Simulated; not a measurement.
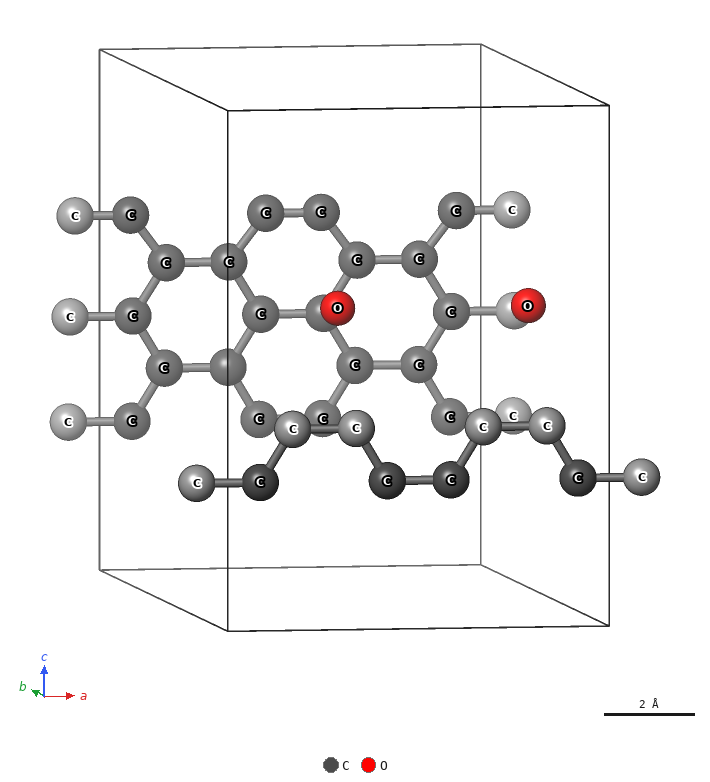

**Figure 1.** The input geometry (ball-and-stick view of the 2 × 1 repeat of the cell, with the vacuum cut short, seen slightly off an axis; neighbours outside the cell are drawn fainter).

# Run report: C$_{10}$O, geometry relaxation (part 1 of 2)

- system: C$_{10}$O (slab, 11 atoms in the cell)
- method: DFT PBE, scalar-relativistic, plane waves, PAW, PAW set soft_1, no spin polarisation

The structure derives from a Materials Project entry. The input holds or restrains some coordinates.

### Input
```yaml
crystal:
  lattice:
    - [4.2718357708, 0.0, 0.0]
    - [-2.1359178854, 8.6110540238, 0.0]
    - [0.0, 0.0, 20.2788010491]
  atoms:
    - { symbol: C, position: [0.1564123854, 0.9794914374, 0.1972503202] }
    - { symbol: C, position: [0.823079052, 0.9794914374, 0.1972503202] }
    - { symbol: C, position: [0.646158104, 0.9589828748, 0.2574344482] }
    - { symbol: C, position: [0.3128247708, 0.9589828748, 0.2574344482] }
    - { symbol: C, position: [0.1338042908, 0.9383829247, 0.3175270418] }
    - { symbol: C, position: [0.8045779619, 0.9383827251, 0.3175270445] }
    - { symbol: C, position: [0.6222261577, 0.9176688648, 0.3778998052] }
    - { symbol: C, position: [0.2954420376, 0.9176688691, 0.3778997289] }
    - { symbol: C, position: [0.094739526, 0.898795768, 0.4329048751] }
    - { symbol: C, position: [0.8040524743, 0.8987950712, 0.4329053295] }
    - { symbol: O, position: [0.844739526, 1.398795768, 0.3609089626] }
basis:
  ecutwfc: 420
kpoints:
  mp_grid: { grid: [7, 3, 1] }
hamiltonian:
  xc: pbe
  pseudopotentials: { kind: paw, paw: { folder: soft_1 } }
scf:
  occupations: { method: gaussian, width: 0.1 }
output:
  forces: true
  eigenvalues: true
relax:
  adjacent_minimum: "off"
  f_tol: 0.025
  max_steps: 16
  constraints: [{ sites: [0, 1, 2, 3, 4, 5, 6, 7, 8, 9] }, { sites: [10], fix: xy }]
efield:
  axis: 3
  dipole_correction: true
  ramp_width: 0.04
```

Machine: 2 threads of Intel Xeon (Granite Rapids), 32 GiB of memory available, shared host.

Command:
```bash
dft run input.yaml --threads 2 --pin off --max-ram 6144MiB --backend cpu --events-out ev --progress --plain --runs-dir out
```

### The program's output
```
Engine: dft, x86_64-unknown-linux-gnu
Pseudopotentials: kind: paw
Pseudopotential: C, paw, valence charge 4, recommended cutoff 420 eV (normal), [file]
Pseudopotential: O, paw, valence charge 6, recommended cutoff 420 eV (normal), [file]
Functional definition: PBE
  parameter kappa = 0.804
  parameter beta = 0.06672455060314922
  exchange = pbe_x(kappa = kappa, mu = beta*pi^2/3)
  correlation = pbe_c(beta = beta)
Crystal: 11 atoms, lattice volume = 745.956 Å³
Basis set: ecut = 420 eV, 14525 PW (Γ), exchange–correlation on 60×120×288 points (8 copies of the dense FFT grid, shifted against one another)
Bands: 34, of which v1, the nominal top of the filled ones, is band 23 counted from 1 (22 counted from 0)
Symmetry: 1 space group operations
Space group: P1 (ITA 1), of the structure as read, at distance tolerance 9.1e-5 Å
k-points: 11 of 21 (time reversal used)
Non-local potential: C, projectors of the file, l = 0: 2, l = 1: 2, l = 2: 1
Non-local potential: O, projectors of the file, l = 0: 2, l = 1: 2, l = 2: 1
PAW form: soft (Blöchl's): semilocal exchange-correlation on the pseudo side does not see the compensation charge
PAW one-centre angular grid: C, 110 points (default); XC on 64 Gauss nodes
PAW one-centre angular grid: O, 110 points (default); XC on 64 Gauss nodes
Initial wavefunctions: pseudopotential atomic-orbital guess
Functional: x = pbe(κ = 0.804, μ = 0.2195149727645171), c = pbe(β = 0.06672455060314922)
SCF iter   1: F=—  HF=-3066.398342 eV  |F-HF|=—  |Δ(HF+E_count)|=         —  Δρ=4.57e-2  dr2=1.50e1  ethr=3.10e-3  p=0.000 e·Å  D=1.82e-7 V/Å  ΔV_dip=-0.00 eV  dr2_dipole=7.21e-2  V_vac-E_F(+/−)=8.99/8.99 eV  ⟨swp⟩=7.0  Hψ=1869  notcnv=0  defer=8
efield: sawtooth ramp at fractional position 0.7951 (placed from the atoms, in the widest stretch of the axis that holds none; the zero of the levels goes with the place), width 0.0400; the density the first Hamiltonian is built on has a dipole p = 0.000 e·Å; the dipole correction subtracts the counter field D = 1.82e-7 V/Å, which shifts the + side's vacuum level by -0.00 eV against the − side's; the planar-averaged density in the ramp window peaks in size at 4.2e-7 e/Å³
preconditioner: auto → LDOS  [metal: Δε(μ)=0.036 eV  Ē_g=12.616 eV  σ=0.100 eV  W_gap=0.19  n_scr=62 (ndim 8)  ℏωp=9.0 eV  f_vac=0.737  D(μ)=27.12/eV (n_scr^D=214)  β→1.0]
SCF iter   2: F=—  HF=-3062.643452 eV  |F-HF|=—  |Δ(HF+E_count)|=    3.75e0  Δρ=2.63e-2  dr2=1.07e1  ethr=3.10e-3  p=-0.116 e·Å  D=-2.82e-2 V/Å  ΔV_dip=0.57 eV  dr2_dipole=2.43e-1  V_vac-E_F(+/−)=6.01/5.44 eV  ⟨swp⟩=4.0  Hψ=1044  notcnv=0  defer=62
SCF iter   3: F=—  HF=-3060.901675 eV  |F-HF|=—  |Δ(HF+E_count)|=    1.74e0  Δρ=1.91e-2  dr2=2.22e0  ethr=3.10e-3  p=0.006 e·Å  D=1.39e-3 V/Å  ΔV_dip=-0.03 eV  dr2_dipole=4.62e-2  V_vac-E_F(+/−)=6.93/6.96 eV  ⟨swp⟩=3.3  Hψ=937  notcnv=0  defer=54
SCF iter   4: F=—  HF=-3060.718583 eV  |F-HF|=—  |Δ(HF+E_count)|=   1.83e-1  Δρ=3.32e-2  dr2=5.57e0  ethr=3.10e-3  p=-0.015 e·Å  D=-3.61e-3 V/Å  ΔV_dip=0.07 eV  dr2_dipole=1.77e-1  V_vac-E_F(+/−)=6.54/6.47 eV  ⟨swp⟩=2.7  Hψ=680  notcnv=0  defer=54  recentre
SCF iter   5: F=—  HF=-3060.555209 eV  |F-HF|=—  |Δ(HF+E_count)|=   1.63e-1  Δρ=1.30e-2  dr2=7.58e-1  ethr=3.10e-3  p=-0.009 e·Å  D=-2.07e-3 V/Å  ΔV_dip=0.04 eV  dr2_dipole=3.76e-2  V_vac-E_F(+/−)=6.83/6.78 eV  ⟨swp⟩=1.0  Hψ=320  notcnv=0  defer=54
SCF iter   6: F=—  HF=-3060.494854 eV  |F-HF|=—  |Δ(HF+E_count)|=   6.04e-2  Δρ=6.69e-3  dr2=1.49e-1  ethr=1.65e-3  p=-0.033 e·Å  D=-8.03e-3 V/Å  ΔV_dip=0.16 eV  dr2_dipole=5.23e-3  V_vac-E_F(+/−)=6.72/6.56 eV  ⟨swp⟩=1.0  Hψ=462  notcnv=0  defer=54
SCF iter   7: F=—  HF=-3060.493562 eV  |F-HF|=—  |Δ(HF+E_count)|=   1.29e-3  Δρ=8.19e-3  dr2=1.63e-1  ethr=3.23e-4  p=-0.030 e·Å  D=-7.34e-3 V/Å  ΔV_dip=0.15 eV  dr2_dipole=2.26e-3  V_vac-E_F(+/−)=6.68/6.53 eV  ⟨swp⟩=1.0  Hψ=320  notcnv=0  defer=54
SCF iter   8: F=—  HF=-3060.488308 eV  |F-HF|=—  |Δ(HF+E_count)|=   5.25e-3  Δρ=5.33e-3  dr2=8.39e-2  ethr=3.23e-4  p=-0.037 e·Å  D=-8.97e-3 V/Å  ΔV_dip=0.18 eV  dr2_dipole=1.27e-3  V_vac-E_F(+/−)=6.66/6.48 eV  ⟨swp⟩=1.0  Hψ=320  notcnv=0  defer=54
SCF iter   9: F=—  HF=-3060.486215 eV  |F-HF|=—  |Δ(HF+E_count)|=   2.09e-3  Δρ=2.21e-3  dr2=1.07e-1  ethr=1.82e-4  p=-0.042 e·Å  D=-1.02e-2 V/Å  ΔV_dip=0.21 eV  dr2_dipole=1.01e-2  V_vac-E_F(+/−)=6.65/6.45 eV  ⟨swp⟩=1.0  Hψ=320  notcnv=0  defer=54
SCF iter  10: F=—  HF=-3060.485531 eV  |F-HF|=—  |Δ(HF+E_count)|=   6.84e-4  Δρ=1.67e-3  dr2=1.59e-2  ethr=1.82e-4  p=-0.040 e·Å  D=-9.78e-3 V/Å  ΔV_dip=0.20 eV  dr2_dipole=9.55e-5  V_vac-E_F(+/−)=6.67/6.47 eV  ⟨swp⟩=1.0  Hψ=320  notcnv=0  defer=54
SCF iter  11: F=—  HF=-3060.485348 eV  |F-HF|=—  |Δ(HF+E_count)|=   1.83e-4  Δρ=2.08e-3  dr2=2.68e-2  ethr=3.45e-5  p=-0.038 e·Å  D=-9.15e-3 V/Å  ΔV_dip=0.19 eV  dr2_dipole=1.18e-3  V_vac-E_F(+/−)=6.66/6.48 eV  ⟨swp⟩=1.0  Hψ=320  notcnv=0  defer=54
SCF iter  12: F=—  HF=-3060.485033 eV  |F-HF|=—  |Δ(HF+E_count)|=   3.16e-4  Δρ=1.18e-3  dr2=3.23e-2  ethr=3.45e-5  p=-0.039 e·Å  D=-9.38e-3 V/Å  ΔV_dip=0.19 eV  dr2_dipole=2.31e-3  V_vac-E_F(+/−)=6.66/6.47 eV  ⟨swp⟩=1.0  Hψ=395  notcnv=0  defer=54
SCF iter  13: F=—  HF=-3060.484688 eV  |F-HF|=—  |Δ(HF+E_count)|=   3.44e-4  Δρ=4.15e-4  dr2=3.27e-3  ethr=3.45e-5  p=-0.038 e·Å  D=-9.12e-3 V/Å  ΔV_dip=0.18 eV  dr2_dipole=2.94e-4  V_vac-E_F(+/−)=6.66/6.47 eV  ⟨swp⟩=1.0  Hψ=319  notcnv=0  defer=54
SCF iter  14: F=—  HF=-3060.484609 eV  |F-HF|=—  |Δ(HF+E_count)|=   7.96e-5  Δρ=4.28e-4  dr2=6.47e-4  ethr=7.11e-6  p=-0.037 e·Å  D=-8.97e-3 V/Å  ΔV_dip=0.18 eV  dr2_dipole=4.24e-5  V_vac-E_F(+/−)=6.66/6.47 eV  ⟨swp⟩=1.0  Hψ=319  notcnv=0  defer=54
SCF iter  15: F=—  HF=-3060.484581 eV  |F-HF|=—  |Δ(HF+E_count)|=   2.78e-5  Δρ=9.65e-5  dr2=1.15e-4  ethr=1.41e-6  p=-0.037 e·Å  D=-8.90e-3 V/Å  ΔV_dip=0.18 eV  dr2_dipole=1.05e-5  V_vac-E_F(+/−)=6.65/6.47 eV  ⟨swp⟩=1.0  Hψ=319  notcnv=0  defer=54
SCF iter  16: F=—  HF=-3060.484596 eV  |F-HF|=—  |Δ(HF+E_count)|=   1.49e-5  Δρ=1.06e-4  dr2=4.59e-5  ethr=2.51e-7  p=-0.036 e·Å  D=-8.74e-3 V/Å  ΔV_dip=0.18 eV  dr2_dipole=3.47e-6  V_vac-E_F(+/−)=6.65/6.47 eV  ⟨swp⟩=1.1  Hψ=320  notcnv=0  defer=54
SCF iter  17: F=—  HF=-3060.484598 eV  |F-HF|=—  |Δ(HF+E_count)|=   2.32e-6  Δρ=6.67e-5  dr2=2.77e-5  ethr=9.98e-8  p=-0.036 e·Å  D=-8.69e-3 V/Å  ΔV_dip=0.18 eV  dr2_dipole=2.16e-6  V_vac-E_F(+/−)=6.65/6.47 eV  ⟨swp⟩=1.1  Hψ=320  notcnv=0  defer=54
SCF iter  18: F=-3060.484599 eV  HF=-3060.484601 eV  |F-HF|=2.01e-6  |Δ(HF+E_count)|=   2.71e-6  Δρ=2.29e-5  dr2=7.51e-6  ethr=3.40e-8  p=-0.036 e·Å  D=-8.65e-3 V/Å  ΔV_dip=0.18 eV  dr2_dipole=5.63e-7  V_vac-E_F(+/−)=6.65/6.47 eV  ⟨swp⟩=21.8  Hψ=2777  notcnv=0
SCF 1 converged in 18 iterations: F = -3060.484599 eV  dr2 = 7.51e-6
  greatest PAW one-centre occupation: 0.885 electrons in one spin orbital (limit 2), on the O atom at site 10 (counted from 0), in its partial waves of l = 0
relax step   1: F+E_penalty+E_count = -3060.48459896 eV  Δ(F+E_penalty+E_count) = +0.000e0 eV  max|allowed force component| = 1.695e-2 eV/Å  Δτ_max = 0.0000 Å  (18 SCF iters, dr2 threshold 1.56e-5 eV, accepted)
Initial density: handed on by an earlier stage of this run
Initial wavefunctions: those handed on with the density
iter 1 solved again at ethr=1.62e-8 eV; its pass at ethr=3.10e-3 eV (dr2=7.47e-6 eV) is discarded
```
